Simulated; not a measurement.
# Angle-resolved view of trilayer ScHCl

Aim: the bands that angle-resolved photoemission would see on trilayer ScHCl, and the vacuum level.

Calculated with an electronic-structure code; DFT, LDA, plane-wave PAW, default files, scalar-relativistic, in the first sound run; inputs show where later runs differ.

## 1. The structure

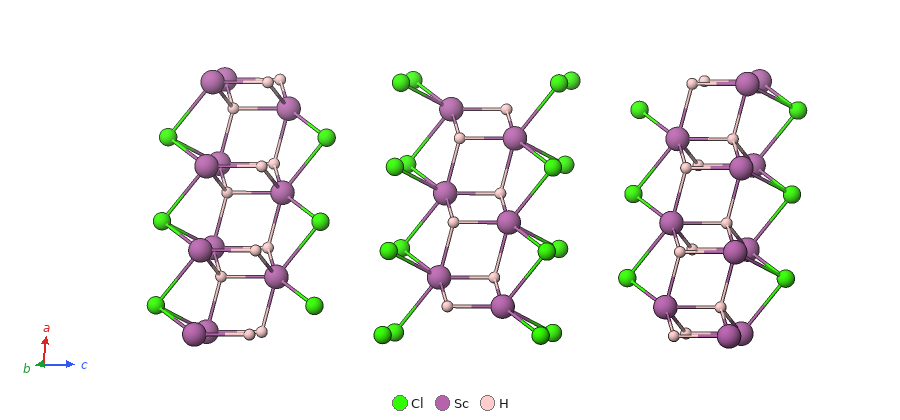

The starting structure, seen from the side, with the c axis across the page (chlorine green, scandium purple, hydrogen pink). 3×1×1 cells are drawn. Bonds to atoms that aren't drawn are left out. Some periodic images of atoms are drawn too.

The cell holds 18 atoms: 6 Cl, 6 Sc and 6 H. Cell: a = 3.366 Å, b = 3.366 Å, c = 39.207 Å, α = 90.0°, β = 90.0°, γ = 120.0°. It derives from ScHCl. How the cell was made: sheets cut from a layered crystal; 3 sheets. Regions: L1, 1 atom (1 Cl); L2, 1 atom (1 Sc); L3, 1 atom (1 H); mid, 4 atoms (2 Sc and 2 H); rest, 11 atoms (3 H, 3 Sc and 5 Cl). Vacuum lies along c.

## 2. Bands by layer

The main run: bands along the zone's path, each state's share in the top and middle regions, the DOS and the planar potential.

Input file input.yaml:

```yaml
crystal:
  lattice:
    - [3.3663806854, 0.0, 0.0]
    - [-1.6831903427, 2.9153711923, 0.0]
    - [0.0, 0.0, 39.207127976]
  atoms:
    - { symbol: Cl, position: [0.6666666667, 0.3333333333, 0.7824363384] }
    - { symbol: Sc, position: [0.0, 0.0, 0.7421195431] }
    - { symbol: H, position: [0.3333333333, 0.6666666667, 0.7289466333] }
    - { symbol: H, position: [0.0, 0.0, 0.692130919] }
    - { symbol: Sc, position: [0.3333333333, 0.6666666667, 0.6789217164] }
    - { symbol: Cl, position: [0.6666666667, 0.3333333333, 0.6388985494] }
    - { symbol: Cl, position: [0.0, 0.0, 0.5715523123] }
    - { symbol: Sc, position: [0.3333333333, 0.6666666667, 0.5315461147] }
    - { symbol: H, position: [0.6666666667, 0.3333333333, 0.5184358876] }
    - { symbol: H, position: [0.3333333333, 0.6666666667, 0.4815641124] }
    - { symbol: Sc, position: [0.6666666667, 0.3333333333, 0.4684538853] }
    - { symbol: Cl, position: [0.0, 0.0, 0.4284476877] }
    - { symbol: Cl, position: [0.3333333333, 0.6666666667, 0.3611014506] }
    - { symbol: Sc, position: [0.6666666667, 0.3333333333, 0.3210782836] }
    - { symbol: H, position: [0.0, 0.0, 0.307869081] }
    - { symbol: H, position: [0.6666666667, 0.3333333333, 0.2710533667] }
    - { symbol: Sc, position: [0.0, 0.0, 0.2578804569] }
    - { symbol: Cl, position: [0.3333333333, 0.6666666667, 0.2175636616] }
kpoints:
  mp_grid: { grid: [12, 12, 1] }
scf:
  occupations: { method: fermi_dirac, width: 0.05 }
  n_extra_bands: 14
hamiltonian:
  xc: lda
  pseudopotentials: { kind: paw }
output:
  forces: true
  write_potential: true
  volumetric_format: []
  dos:
    projected:
      site_lists:
        layer_1: [0]
        layer_2: [1]
        layer_3: [2]
        middle: [7, 8, 9, 10]
        other_layers: [3, 4, 5, 6, 11, 12, 13, 14, 15, 16, 17]
    de: 0.05
    e_range: [-30, 12]
    method: { smearing: { sigma: 0.15, scheme: gaussian } }
  eigenstates:
    kpoints:
      - [0.33333333, 0.33333333, 0.0]
      - [0.3125, 0.3125, 0.0]
      - [0.29166667, 0.29166667, 0.0]
      - [0.27083333, 0.27083333, 0.0]
      - [0.25, 0.25, 0.0]
      - [0.22916667, 0.22916667, 0.0]
      # [... 30 more points ...]
      - [0.375, 0.25, 0.0]
      - [0.35416667, 0.29166667, 0.0]
    e_range: [-8.0, 4.0]
    unfold:
      supercell_matrix: [[1, 0, 0], [0, 1, 0], [0, 0, 1]]
      layers:
        axis: 3
        edges: [0.115541, 0.289461, 0.428101, 0.571899, 0.710538, 0.884458]
```

The run is started by

```sh
> dft run input.yaml --threads 8 --pin off --max-ram 20480MiB --backend cpu --events-out ev --progress --plain --runs-dir out
```

Numbers of over 12 decimals in the logs are rounded to 6 here.

Log:

```text
scf.n_extra_bands = 14 over 57 filled bands (N_el = 114.0): the run solves 71 bands
Engine: dft, aarch64-unknown-linux-gnu
Pseudopotentials: kind: paw
Pseudopotential: Cl, paw, valence charge 7, recommended cutoff 420 eV (normal), Cl.paw
Pseudopotential: Sc, paw, valence charge 11, recommended cutoff 420 eV (normal), Sc.paw
Pseudopotential: H, paw, valence charge 1, recommended cutoff 420 eV (normal), H.paw
Functional definition: SPW92
  exchange = slater_x
  correlation = pw_c
Crystal: 18 atoms, lattice volume = 384.789 Å³
Basis set: ecut = 420 eV, 7631 PW (Γ)
Bands: 71, of which v1, the nominal top of the filled ones, is band 57 counted from 1 (56 counted from 0)
Symmetry: 12 space group operations
Space group: P-3m1 (ITA 164), of the structure as read, at distance tolerance 7.3e-5 Å
k-points: 19 of 144
Non-local potential: Cl, projectors of the file, l = 0: 2, l = 1: 2, l = 2: 2
Non-local potential: Sc, projectors of the file, l = 0: 3, l = 1: 2, l = 2: 3, l = 3: 1
Non-local potential: H, projectors of the file, l = 0: 2, l = 1: 1
PAW form: soft (Blöchl's): semilocal exchange-correlation on the pseudo side does not see the compensation charge
PAW frozen core: Cl, regenerated for the run's functional, and the local potential with it (the file was generated under x = pbe(κ = 0.804, μ = 0.219515), c = pbe(β = 0.066725))
PAW frozen core: Sc, regenerated for the run's functional, and the local potential with it (the file was generated under x = pbe(κ = 0.804, μ = 0.219515), c = pbe(β = 0.066725))
PAW one-centre angular grid: Cl, 110 points (default); XC on 64 Gauss nodes
PAW one-centre angular grid: Sc, 590 points (default); XC on 64 Gauss nodes
PAW one-centre angular grid: H, 110 points (default); XC on 64 Gauss nodes
Initial density: superposition of atomic densities (neutral atoms: chi_scale 0, normalization atom), corrected by the library's trained network
Initial wavefunctions: pseudopotential atomic-orbital guess
Functional: x = slater, c = lda
SCF iter   1: F=—  HF=-18918.647423 eV  |F-HF|=—  |Δ(HF+E_count)|=         —  Δρ=7.50e-3  dr2=5.06e-1  ethr=1.77e-3  ⟨swp⟩=6.8  Hψ=5451  notcnv=0  defer=6
preconditioner: auto → LDOS  [metal: Δε(μ)=0.067 eV  Ē_g=8.770 eV  σ=0.050 eV  W_gap=0.32  n_scr=68 (ndim 8)  ℏωp=15.4 eV  f_vac=0.363  D(μ)=3.00/eV (n_scr^D=14)  β→1.0]
SCF iter   2: F=—  HF=-18918.636220 eV  |F-HF|=—  |Δ(HF+E_count)|=   1.12e-2  Δρ=5.08e-3  dr2=3.06e-1  ethr=4.44e-4  ⟨swp⟩=3.3  Hψ=2510  notcnv=0  defer=24
SCF iter   3: F=—  HF=-18918.578175 eV  |F-HF|=—  |Δ(HF+E_count)|=   5.80e-2  Δρ=1.17e-3  dr2=1.61e-2  ethr=2.68e-4  ⟨swp⟩=3.2  Hψ=2146  notcnv=0  defer=24
SCF iter   4: F=—  HF=-18918.575171 eV  |F-HF|=—  |Δ(HF+E_count)|=   3.00e-3  Δρ=2.28e-4  dr2=3.72e-4  ethr=1.41e-5  ⟨swp⟩=2.2  Hψ=2082  notcnv=0  defer=21
SCF iter   5: F=—  HF=-18918.575121 eV  |F-HF|=—  |Δ(HF+E_count)|=   4.98e-5  Δρ=6.53e-5  dr2=1.69e-5  ethr=3.26e-7  ⟨swp⟩=2.3  Hψ=2033  notcnv=0  defer=21
SCF iter   6: F=—  HF=-18918.574915 eV  |F-HF|=—  |Δ(HF+E_count)|=   2.07e-4  Δρ=1.91e-5  dr2=2.37e-6  ethr=1.48e-8  ⟨swp⟩=3.0  Hψ=2559  notcnv=0  defer=21
SCF iter   7: F=—  HF=-18918.574915 eV  |F-HF|=—  |Δ(HF+E_count)|=   1.07e-7  Δρ=5.39e-6  dr2=1.28e-7  ethr=2.08e-9  ⟨swp⟩=2.0  Hψ=1834  notcnv=0  defer=21
SCF iter   8: F=-18918.574915 eV  HF=-18918.574915 eV  |F-HF|=3.97e-9  |Δ(HF+E_count)|=   5.64e-8  Δρ=1.63e-6  dr2=1.61e-8  ethr=8.77e-11  ⟨swp⟩=18.5  Hψ=10551  notcnv=0
SCF 1 converged in 8 iterations: F = -18918.574915 eV  dr2 = 1.61e-8
  greatest PAW one-centre occupation: 0.998 electrons in one spin orbital (limit 2), on the Sc atom at site 16 (counted from 0), in its partial waves of l = 0
NSCF: frozen V_eff on 38 k-points
WARN: The output density's exchange-correlation potential varies sharply where the density is thin. Do not read a vacuum level from v_tot or v_xc, or from such a field of the output density. On a cell that repeats whose density bears no net charge and no dipole along the vacuum's axis use v_es (v_loc + v_h of the components); under efield.dipole_correction with no amplitude use v_es + v_field, which holds any externa [...]
SCF converged after 8 iterations
Free energy (F): -18918.574915 eV
Harris-Foulkes:  -18918.574915 eV  (|F-HF|=3.97e-9)
Internal energy: -18918.548696 eV  (E = F + TS)
E sigma→0 (E₀):  -18918.561805 eV
Entropy (-TS):   -0.026219 eV (-1.457 meV/atom)
Fermi energy:    4.820470 eV
--- Per-component energies (eV) ---
  E_band       = -1564.566712
  E_kinetic    = 2648.789130
  E_local      = -119174.080315  (includes V_loc(G=0)·N_el)
  E_nonlocal   = 703.176609
  E_hartree    = 58272.934965
  E_xc         = -1325.425021
  E_vxc        = -1593.089704  (∫ρ·V_xc dr)
  E_paw        = -9214.112660  (= ΣΔE_a)
  E_vpaw       = -695.216200  (= ΣTr[D̂ρ^β])
  E_aug_tail   = -0.006726  (compensation charges beyond the density's cutoff)
  E_ewald      = 49167.202835
  E_core_change = 2.972487  (= ΣΔE_core)
  E_smearing   = -0.026219  (= −TS)
  E_closure    = 0.000000  (closes the sum)
  Σ components = -18918.574915   (vs F -18918.574915, Δ=0.00e0)
--- Forces (eV/Å), atoms counted from 1 ---
  atom   1  Cl     0.00000000     0.00000000     0.10437954
  atom   2  Sc     0.00000000    -0.00000000     0.09389699
  atom   3  H      0.00000000     0.00000000     0.00973022
  atom   4  H     -0.00000000    -0.00000000    -0.01027986
  atom   5  Sc     0.00000000     0.00000000     0.01786170
  atom   6  Cl     0.00000000    -0.00000000    -0.01129816
  atom   7  Cl     0.00000000     0.00000000     0.01996316
  atom   8  Sc    -0.00000000    -0.00000000     0.00631873
  atom   9  H      0.00000000     0.00000000     0.00304404
  atom  10  H     -0.00000000    -0.00000000    -0.00304404
  atom  11  Sc    -0.00000000     0.00000000    -0.00631873
  atom  12  Cl    -0.00000000    -0.00000000    -0.01996316
  atom  13  Cl    -0.00000000     0.00000000     0.01129816
  atom  14  Sc     0.00000000    -0.00000000    -0.01786170
  atom  15  H      0.00000000     0.00000000     0.01027986
  atom  16  H     -0.00000000    -0.00000000    -0.00973022
  atom  17  Sc    -0.00000000     0.00000000    -0.09389699
  atom  18  Cl    -0.00000000    -0.00000000    -0.10437954
  max |Σ_I F_I| component: 4.16e-17 eV/Å
--- Band table (eV; the first three rows and the last of 19) ---
  k-point 0: bands = [... 53 lower, 1.4196, 5.3683, 5.3683, 5.3712, 5.3712, 5.3744, 5.3744, 5.3761, ... 10 higher]
  k-point 1: bands = [... 53 lower, 1.3041, 5.0735, 5.0815, 5.0907, 5.3524, 5.3665, 5.3806, 5.4259, ... 10 higher]
  k-point 2: bands = [... 53 lower, 0.9579, 4.5262, 4.5363, 4.5488, 5.4123, 5.4251, 5.4328, 5.4375, ... 10 higher]
  k-point 18: bands = [... 53 lower, -0.4270, 3.2895, 3.2895, 3.2920, 6.1740, 6.1740, 6.1784, 6.1907, ... 10 higher]
```

Elapsed: 13 s, on 8 threads of Arm Neoverse V2, shared host; peak memory 1.8 GiB.

This step gave:

| Item | Value |
| --- | --- |
| free energy | -18918.5749 eV |
| energy at zero smearing | -18918.5618 eV |
| smearing term TS | 0.02622 eV |
| Fermi energy | 4.820 eV |
| symmetry operations | 12 |
| zero of energy | Fermi level |
| share of occupied states in no projected shell | 0.0055 of the occupied states in the window |
| DOS at the Fermi level | 3.287 states/eV/cell |
| work function, upper face | 4.022 eV |
| work function, lower face | 4.022 eV |

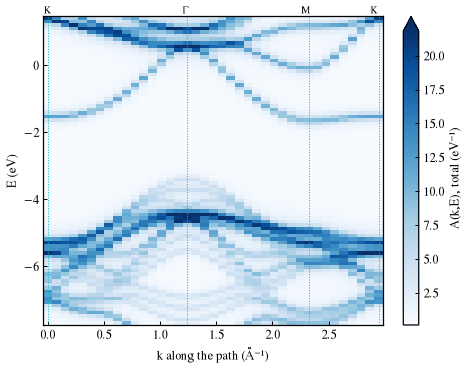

A(k,E), total over k along the path and E. Zero: Fermi level.

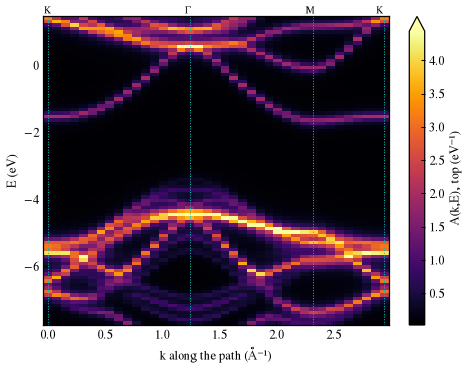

A(k,E), top over k along the path and E. Zero: Fermi level.

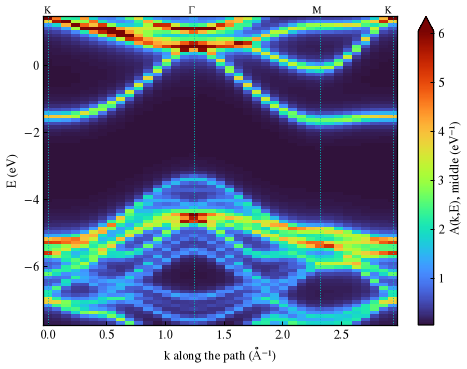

A(k,E), middle over k along the path and E. Zero: Fermi level.

Peaks of A(k,E) at the labelled points: for each region the eleven nearest the zero at most, each over 6 % of that point's highest, and the highest may be left out; weight and spread sum the levels within three half widths or 0.3 eV, so near peaks share levels. Peaks of the spectral function, the first 40 of 75 rows:

```tsv
point	weight on	E (eV)	A (1/eV)	weight near the peak	rms spread of levels (eV)
K	total	-7.02	17.89	8	0.131
K	total	-6.82	13.78	8	0.131
K	total	-6.4	10.51	4	0.096
K	total	-6.22	10.19	4	0.096
K	total	-5.6	23.9	8	0.108
K	total	-5.26	20.26	6	0.048
K	total	-1.54	11.82	3	0.001
K	total	1.36	24.09	6	0.009
K	top	-6.8	3.034	1.02	0.058
K	top	-6.74	3.048	1.02	0.058
K	top	-6.4	3.772	0.963	0.056
K	top	-5.58	4.582	1.79	0.111
K	top	-5.36	3.633	2.017	0.128
K	top	-1.54	1.971	0.499	0
K	top	1.36	4.077	1.008	0.006
K	middle	-7.02	5.127	1.782	0.125
K	middle	-6.82	2.123	1.782	0.125
K	middle	-6.74	2.151	1.782	0.125
K	middle	-6.22	2.815	0.67	0.026
K	middle	-5.62	5.247	1.433	0.081
K	middle	-5.26	6.176	1.604	0.032
K	middle	-1.52	3.875	0.981	0
K	middle	1.38	7.089	1.767	0.005
Γ	total	-7.26	4.397	1	0
Γ	total	-6.92	4.344	1	0
Γ	total	-5.52	4.454	1	0
Γ	total	-5.1	5.152	1	0
Γ	total	-4.6	25.75	13	0.084
Γ	total	-4.46	34.3	14	0.116
Γ	total	-3.72	4.865	1	0
Γ	total	-3.4	4.573	1	0
Γ	total	0.56	32.95	9	0.038
Γ	total	1.04	22.67	6	0.027
Γ	top	-7.62	0.76	0.177	0
Γ	top	-7.26	0.998	0.236	0
Γ	top	-6.92	0.577	0.126	0
Γ	top	-5.52	0.498	0.104	0
Γ	top	-5.1	0.961	0.202	0
Γ	top	-4.44	7.871	2.509	0.093
Γ	top	-3.72	0.715	0.143	0
```

The DOS has structure finer than the step of the table below, so its rows give means over 2 eV, whole bins alone (the curve runs from -30.0 to 1.12 eV). Peaks (eV: height): total -28.5: 83.1, -17.1: 21.8, -5.2: 23.9; Cl 3p -7.1: 8.87, -5.0: 15.8; Sc 3d -5.3: 4.33, -1.5: 7.59, 0.6: 11.5; H 1s -28.7: 0.831, -7.6: 2.30, -5.3: 4.95; Sc 4s -17.4: 0.905, -7.6: 1.62, -1.5: 0.306.

* holds the states left over by the projection beside any projected weight of its own. Table of DOS by E, zero at the Fermi level; means over each step; 7 of 8 lines; values in states/eV/cell:

```tsv
E (eV)	total	Cl 3p	Sc 3d	H 1s	Sc 4s	Sc 4p*	Cl 3s
-28	18.0	0.0823	0.0396	0.126	0.0371	0	0.0409
-26	0	0	0	0	0	0	0
-24	0	0	0	0	0	0	0
-22	0	0	0	0	0	0	0
-20	0	0	0	0	0	0	0
-18	4.81	0.0263	0.189	0.00546	0.305	0.0522	4.23
-16	1.19	0.00464	0.0635	9.2e-4	0.0191	0.0115	1.09
-14	0	0	0	0	0	0	0
-12	0	0	0	0	0	0	0
-10	0	0	0	5.3e-6	4.7e-6	0	0
-8	4.75	2.74	0.470	0.813	0.584	0.0740	0.0636
-6	13.6	9.09	2.05	1.90	0.283	0.226	0.0971
-4	5.62	3.93	0.820	0.760	0.0194	0.0764	0.0166
-2	2.10	0.113	1.79	0.0112	0.0774	0.112	0.00331
0	5.12	0.204	4.67	0.00981	0.0297	0.199	0.0115
```

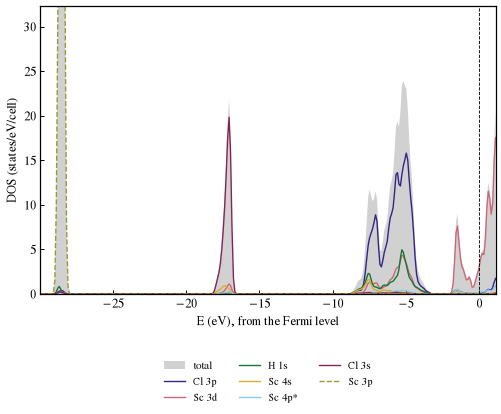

DOS against E. The peaks of deep states run off the scale.

Simulated valence spectra by photon energy, shown to 13 eV, since a deeper line would dwarf them at some energies; the 100 % can be that line's tail at the edge; this run's widths, added to any smearing of the DOS itself: Gaussian 0.1 eV, Lorentzian 0.2 eV plus 0.08 an eV of depth. Table of intensity by binding energy, zero at the Fermi level; values in % of the maximum within 13 eV:

```tsv
binding energy (eV)	21.2 eV	60 eV	1486.7 eV	8047.8 eV	9251.7 eV
0	5.14	21.4	3.57	5.31	5.61
2	5.51	16.5	5.13	7.91	8.32
4	24.7	25.4	25.4	26.3	26.3
6	72.0	72.0	76.9	87.7	88.8
8	18.9	17.2	25.2	54.4	58.5
10	2.23	2.61	5.92	16.0	17.3
12	-	1.78	6.52	23.1	25.4
```

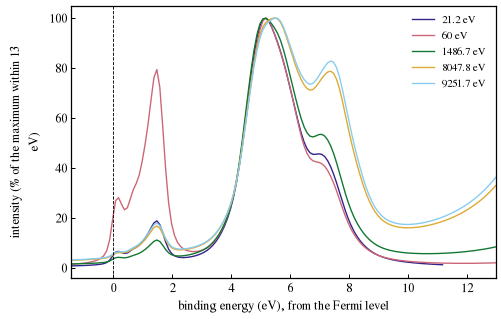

Intensity, plotted against binding energy.

Maxima picked by a test of local sharpness, so broad peaks and shoulders can be missing; peaks within 0.45 eV of a curve's cut are left out. Valence peaks, by row:

```tsv
photon energy (eV)	binding energy (eV)	height (% of the maximum within 13 eV)	main shell	its share (%)
21.2	5.15	100	Cl 3p	77.62
21.2	1.45	18.83	Sc 3d	80.31
21.2	0.15	6.654	Sc 3d	81.2
60	28.5	8.333	Sc 3p	86.68
60	17.15	35.92	Cl 3s	88.42
60	5.2	100	Sc 3d	47.11
60	1.45	79.73	Sc 3d	96.74
60	0.15	28.45	Sc 3d	96.84
1487	28.5	316.5	Sc 3p	99.32
1487	17.2	157.4	Cl 3s	96.27
1487	7.05	53.47	Cl 3p	83.29
1487	5.15	100	Cl 3p	91.43
1487	1.5	11.12	Sc 3d	37.79
8048	28.5	353.2	Sc 3p	97.3
8048	17.2	812.9	Cl 3s	98.31
8048	7.35	78.72	Cl 3p	39.27
8048	5.5	100	Cl 3p	66.28
8048	1.45	16.75	Sc 4s	45.03
9252	28.5	341.8	Sc 3p	96.9
9252	17.2	904.7	Cl 3s	98.37
9252	7.4	82.81	Sc 4s	36.43
9252	5.5	100	Cl 3p	62.62
9252	1.45	17.9	Sc 4s	47.73
```

The planar mean, electrostatic potential oscillates, so the rows of the table below give means over windows of 2.03 Å about each position, cut where the curve ends. Its maxima inside the range that stand out by 2 % of the span (Å: eV): 9.3: -5.40, 11.3: -0.223, 13.4: -5.62, 15.5: 2.94, 17.6: -5.58, 19.6: -0.223, 21.6: -5.58, 23.7: 2.94, 25.8: -5.62, 27.9: -0.223, 29.9: -5.40. Its minima: 8.6: -9.34, 10.2: -13.5, 12.6: -13.5, 14.1: -9.43, 16.8: -9.43, 18.4: -13.5, 20.8: -13.5, 22.4: -9.43, 25.1: -9.43, 26.6: -13.5, 29.0: -13.5, 30.6: -9.34.

From the Fermi level. The planar mean, electrostatic potential by z; means over each step:

```tsv
z (Å)	planar mean, electrostatic potential (eV)
1.01	4.02
3.04	4.02
5.08	4.02
7.11	2.38
9.14	-8.51
11.17	-5.80
13.20	-9.49
15.23	-0.754
17.26	-7.96
19.29	-6.06
21.32	-9.52
23.35	-1.23
25.38	-7.27
27.41	-6.38
29.44	-9.33
31.47	-1.45
33.50	4.01
35.53	4.02
37.56	4.02
```

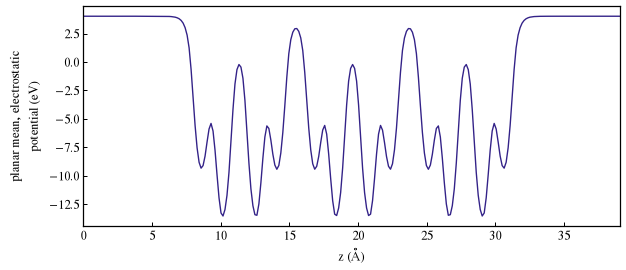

Planar mean, electrostatic potential, plotted against z.

The intensity has structure finer than the step of the table below, so its rows give means over 2.5 eV, whole bins alone (the curve runs from -30.0 to 1.43 eV). Peaks (eV: height): Cl K-beta -5.28: 99.9; Cl K-beta, E along x -5.08: 104; Cl K-beta, E along y -5.08: 104; Cl K-beta, E along z -5.67: 106; Cl L2,3 -17.18: 99.9.

Shapes are the site's partial DOS without matrix elements, which overweights lines from ligand s bands. The intensity by emission energy less the core level's binding energy, zero at the Fermi level; means over each step; values in % of the unpolarised maximum:

```tsv
emission energy less the core level's binding energy (eV)	Cl K-beta	Cl K-beta, E along x	Cl K-beta, E along y	Cl K-beta, E along z	Cl L2,3	Sc L-alpha
-27.5	0.402	0.388	0.388	0.431	0.887	0.384
-25.0	0.239	0.235	0.235	0.246	1.07	0.170
-22.5	0.258	0.256	0.256	0.263	2.28	0.210
-20.0	0.359	0.355	0.355	0.368	9.17	0.556
-17.5	0.630	0.605	0.605	0.679	65.8	3.27
-15.0	0.831	0.821	0.821	0.851	15.2	1.06
-12.5	1.57	1.57	1.57	1.58	2.88	0.621
-10.0	5.12	5.10	5.10	5.16	1.34	1.54
-7.5	40.4	40.6	40.6	40.2	2.22	16.7
-5.0	75.6	75.8	75.8	75.4	1.89	43.1
-2.5	9.86	9.67	9.67	10.2	0.413	27.4
0.0	2.56	2.46	2.46	2.75	0.266	26.3
```

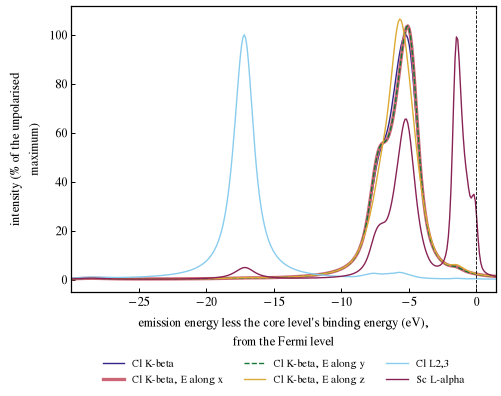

Intensity against emission energy less the core level's binding energy.

Sums over each group's atoms; left-over states aren't shared out by site. Site centres, by row:

```tsv
group	element	shell	occupied states	centre of occupied part (eV)	centre up to the window's top (eV)
layer 1	Cl	3s	1.847	-16.91	-16.87
layer 1	Cl	3p	5.342	-5.802	-5.651
layer 2	Sc	4s	0.4471	-9.74	-9.548
layer 2	Sc	3p	5.891	-28.52	-28.52
layer 2	Sc	3d	2.071	-4.367	-1.915
layer 3	H	1s	1.207	-6.669	-6.659
middle	Sc	4s	0.8981	-9.797	-9.602
middle	Sc	3p	11.78	-28.51	-28.51
middle	Sc	3d	4.16	-4.382	-1.947
middle	H	1s	2.414	-6.667	-6.657
other layers	H	1s	3.623	-6.668	-6.658
other layers	Sc	4s	1.345	-9.78	-9.58
other layers	Sc	3p	17.67	-28.52	-28.52
other layers	Sc	3d	6.231	-4.378	-1.922
other layers	Cl	3s	9.235	-16.95	-16.9
other layers	Cl	3p	26.67	-5.89	-5.745
```

(Part 1 of 2 ends here.)

[Logs are printed without paths, hosts, clocks, repeated set-up lines and the standing remarks that a program may print on its own settings, such as how far it seeks lower states.]

[Hosts, paths, dates, database ids (printed as entryN), source tags and the programs' standing remarks are cut or masked in the printed files.]

[Maps of the electrostatic potential energy from the program leave out the sawtooth potential of an applied field or a dipole correction, so their vacuum need not be flat; work functions include it.]
